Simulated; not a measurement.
# LuBi2O4Cl (P4/mmm): converging the G0W0 gap, part 2 of 2

Aim: see how the G0W0 gap of LuBi2O4Cl (P4/mmm) on r2SCAN moves with empty bands and screening cutoff, and what each rung costs.

G0W0 on r2SCAN, plane waves, PAW. Known limits of the many-body steps: not at the basis limit; no spin-orbit coupling.

So far. Step 4 (1304 empty bands, screening to 270 eV): Against the run with 6×6×2 mesh, 769 empty bands, screening to 190 eV, hard PAW files, the gap moves by +0.07 eV.

In doubt: one-shot GW on d or f shells is unsure (steps 2, 3, 4, 5, 6), so the values of those runs are not to be relied on.

## 5. 2177 empty bands, screening to 380 eV

input.yaml

```yaml
crystal:
  lattice:
    - [3.8232, 0.0, 0.0]
    - [0.0, 3.8232, 0.0]
    - [0.0, 0.0, 8.856]
  atoms:
    - { symbol: Lu, position: [0.0, 0.0, 0.0] }
    - { symbol: Bi, position: [0.5, 0.5, 0.7193] }
    - { symbol: Bi, position: [0.5, 0.5, 0.2807] }
    - { symbol: Cl, position: [0.0, 0.0, 0.5] }
    - { symbol: O, position: [0.5, 0.0, 0.848] }
    - { symbol: O, position: [0.0, 0.5, 0.848] }
    - { symbol: O, position: [0.5, 0.0, 0.152] }
    - { symbol: O, position: [0.0, 0.5, 0.152] }
kpoints:
  mp_grid: { grid: [6, 6, 2] }
hamiltonian:
  xc: r2scan
  pseudopotentials: { kind: paw, source: dft }
scf:
  occupations: { method: fixed }
gw:
  n_empty_bands: 2177
  ecut_chi: 380
  qp_bands: [v2, c2]
  qp_kpoints: band_edges
  screening: { model: contour_deformation }
```

Command:

```bash
$ dft run input.yaml --threads 4 --pin off --max-ram 138240MiB --backend cuda --events-out ev --progress --plain --runs-dir out --devices 1 --max-vram 26GiB
```

Numbers of over 12 decimals in the logs are rounded to 6 here.

Output:

```text
GPUs: using 1 of 1 available (devices: 1).
[...]
GPU FFT provider: cuFFT
GPU libraries: cuBLAS 13.8.2, cuFFT 12.4.0, cuSOLVER 12.3.4
Crystal: 8 atoms, lattice volume = 129.447 Å³
Basis set: ecut = 1050 eV, 10035 PW (Γ), exchange–correlation on 192×192×432 points (64 copies of the dense FFT grid, shifted against one another)
Bands: 62, of which v1, the nominal top of the filled ones, is band 51 counted from 1 (50 counted from 0)
[...]
1    53     14.3162   -10.3986    -3.7896   -14.3437  0.8210    14.4719    14.4716  root
[...]
19    50      9.7654   -26.0475     3.4782   -21.9624  0.7476     9.1533     9.1584  root
    19    51     10.5559   -34.6422     5.2093   -28.4457  0.7533     9.5546     9.5687  root
    19    52     14.5734   -10.2743    -3.6994   -14.2450  0.8150    14.8454    14.8447  root
    19    53     14.5734   -10.2743    -3.6994   -14.2450  0.8150    14.8454    14.8447  root
[key lines of the parts left out:]
SCF converged after 10 iterations
Free energy (F): -50294.040664 eV
Fermi energy:    10.555948 eV
```

Wall time 9.5 min (1 × NVIDIA H100 80GB HBM3 (shared by 3 runs) with 4 threads of AMD EPYC 7R13 (Zen 3), shared host); peak memory 28 GiB; 18 min of CPU time.

This step gave:

| Item | Value |
| --- | --- |
| bands summed | 2228 |
| RPA ε∞ on this mesh (eigenvalues) | 4.543, 4.904, 4.904 |
| plane waves in the screening matrix | 2189 |
| G0W0 gap on the mesh | 2.780 eV |
| k of the valence top | -0.5, -0.5, 0 |
| k of the conduction bottom | 0, 0, 0 |
| starting gap on the mesh | 1.724 eV |
| least direct G0W0 gap on the computed points | 2.903 eV |

Against the run with 6×6×2 mesh, 1304 empty bands, screening to 270 eV, hard PAW files, the gap moves by +0.07 eV.

## 6. Changing the k mesh: 8×8×4 mesh, 339 empty bands, screening to 110 eV, hard PAW files

Only the mesh changes. It samples the long-range screening, which converges on its own terms. Bands and cutoff differ from the step before, so it is read against an earlier run that matches them.

input.yaml: that of step 5 with these lines changed.

```diff
@@ -15,3 +15,3 @@
 kpoints:
-  mp_grid: { grid: [6, 6, 2] }
+  mp_grid: { grid: [8, 8, 4] }
 hamiltonian:
@@ -22,4 +22,4 @@
 gw:
-  n_empty_bands: 2177
-  ecut_chi: 380
+  n_empty_bands: 339
+  ecut_chi: 110.0
   qp_bands: [v2, c2]
```

Output:

```text
GPUs: using 1 of 1 available (devices: 1).
[...]
GPU FFT provider: cuFFT
GPU libraries: cuBLAS 13.8.2, cuFFT 12.4.0, cuSOLVER 12.3.4
Crystal: 8 atoms, lattice volume = 129.447 Å³
Basis set: ecut = 1050 eV, 10035 PW (Γ), exchange–correlation on 192×192×432 points (64 copies of the dense FFT grid, shifted against one another)
Bands: 62, of which v1, the nominal top of the filled ones, is band 51 counted from 1 (50 counted from 0)
[...]
1    53     14.6806   -10.5330    -3.6722   -14.6831  0.8207    15.1608    15.1584  root
[...]
44    50      9.7644   -26.0437     4.0787   -21.9625  0.7568     9.7618     9.7618  root
    44    51     10.5548   -34.6387     5.6160   -28.4479  0.7591     9.9755     9.9800  root
    44    52     14.5732   -10.2906    -3.3918   -14.2448  0.8184    15.1385    15.1356  root
    44    53     14.5732   -10.2906    -3.3918   -14.2448  0.8184    15.1385    15.1356  root
[key lines of the parts left out:]
SCF converged after 10 iterations
Free energy (F): -50294.042423 eV
Fermi energy:    10.554920 eV
```

It took 5.9 min on 1 × NVIDIA H100 80GB HBM3 (shared by 3 runs) with 4 threads; peak memory 6.4 GiB.

Numbers from this step:

```yaml
bands_summed: 390
rpa_eps_infinity_on_this_mesh_eigenvalues: 4.490, 4.948, 4.948
plane_waves_in_the_screening_matrix: 339
g0w0_gap_on_the_mesh: 2.515 eV
k_of_the_valence_top: 0, -0.5, -0.5
k_of_the_conduction_bottom: 0, 0, 0
starting_gap_on_the_mesh: 1.725 eV
least_direct_g0w0_gap_on_the_computed_points: 2.660 eV
```

Against the run with 6×6×2 mesh, 339 empty bands, screening to 110 eV, hard PAW files, the gap moves by −0.002 eV.

## 7. Convergence and cost

Times are wall times on 1 × NVIDIA H100 80GB HBM3 (shared by 3 runs) with 4 threads of AMD EPYC 7R13 (Zen 3), shared host, good to a factor of about two.

```csv
mesh,files,frequency,bands summed,cutoff (eV),start (eV),G0W0 (eV),time,host memory (GiB)
6×6×2,hard PAW,contour deformation,390,110,1.724,2.517,1.7 min,3.8
6×6×2,hard PAW,contour deformation,820,190,1.724,2.637,3.4 min,7.1
6×6×2,hard PAW,contour deformation,1355,270,1.724,2.711,4.3 min,13
6×6×2,hard PAW,contour deformation,2228,380,1.724,2.780,9.5 min,28
8×8×4,hard PAW,contour deformation,390,110,1.725,2.515,5.9 min,6.4
```

How the two edges are built up, in eV (the quasiparticle level is the starting level plus Σx plus Σc less Vxc):

```
       run               edge  start      Σx     Σc     Vxc     Z     QP
 390 bands        valence top  10.33  -22.94   2.82  -19.85  0.78  10.07
 390 bands  conduction bottom  12.28   -9.64  -3.30  -13.24  0.83  12.58
 820 bands        valence top  10.56  -34.64   5.45  -28.45  0.76   9.81
 820 bands  conduction bottom  12.28   -9.64  -3.43  -13.24  0.83  12.45
1355 bands        valence top  10.56  -34.64   5.32  -28.45  0.75   9.68
1355 bands  conduction bottom  12.28   -9.64  -3.49  -13.24  0.83  12.39
2228 bands        valence top  10.56  -34.64   5.21  -28.45  0.75   9.57
2228 bands  conduction bottom  12.28   -9.64  -3.53  -13.24  0.83  12.35
```

 Where G0W0 reorders the edges (390 bands), the two states listed lie further apart at the start than the starting gap.

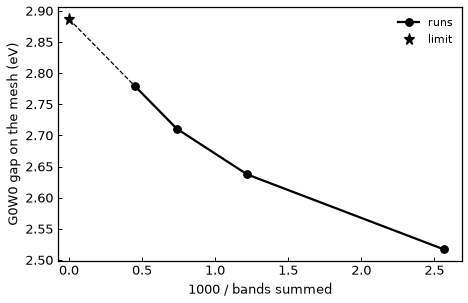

The gap against one over the number of bands; the dashed line carries the two highest rungs to the limit.

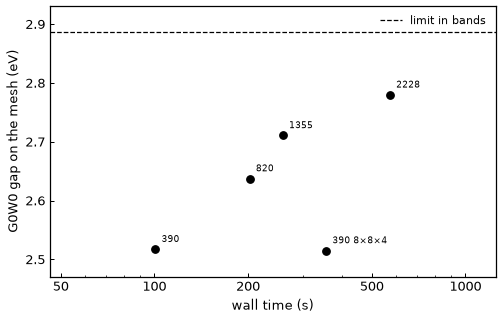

Result against wall time.

## 8. Summary of results

```
390 bands, 110 eV                   : 2.517 eV
820 bands, 190 eV                   : 2.637 eV
1355 bands, 270 eV                  : 2.711 eV
2228 bands, 380 eV                  : 2.780 eV
estimated limit in bands and cutoff : 2.89 eV
mesh and start                      : 6×6×2, r2SCAN
```

A line in one over the bands through the two highest rungs gives 2.89 eV, +0.11 eV from the top rung; the pair below gives 2.82 eV, so the estimate is still climbing. The rungs stand 0.37 eV (390 bands), 0.25 eV (820 bands), 0.18 eV (1355 bands) and 0.11 eV (2228 bands) from it. From 390 to 2228 bands the gap moves by +0.26 eV while the time grows 5.7-fold. On the 8×8×4 mesh in place of 6×6×2 the gap differs by −0.002 eV, of which +0.001 eV is already in the start. Gaps are over the mesh's points; an edge off the mesh would be missed. Where an edge is built on 6p states of lead, bismuth or thallium, scalar-relativistic gaps usually stand too wide, by a few tenths to over one eV. The many-body steps are scalar-relativistic: spin-orbit coupling is not in them.

[Paths, hosts, dates, memory and timing lines, banners, echoed tables and standing remarks are left out of the program output.]

[Logs are printed without paths, hosts, clocks, repeated set-up lines and the standing remarks that a program may print on its own settings, such as how far it seeks lower states.]

[Runs of the session that timed out or met a known fault of the program may be left out.]

[Cells called generated may have been cut or substituted from an entry of the Crystallography Open Database or the Materials Project.]

[Hosts, paths, dates, database ids (printed as entryN), source tags and the programs' standing remarks are cut or masked in the printed files.]
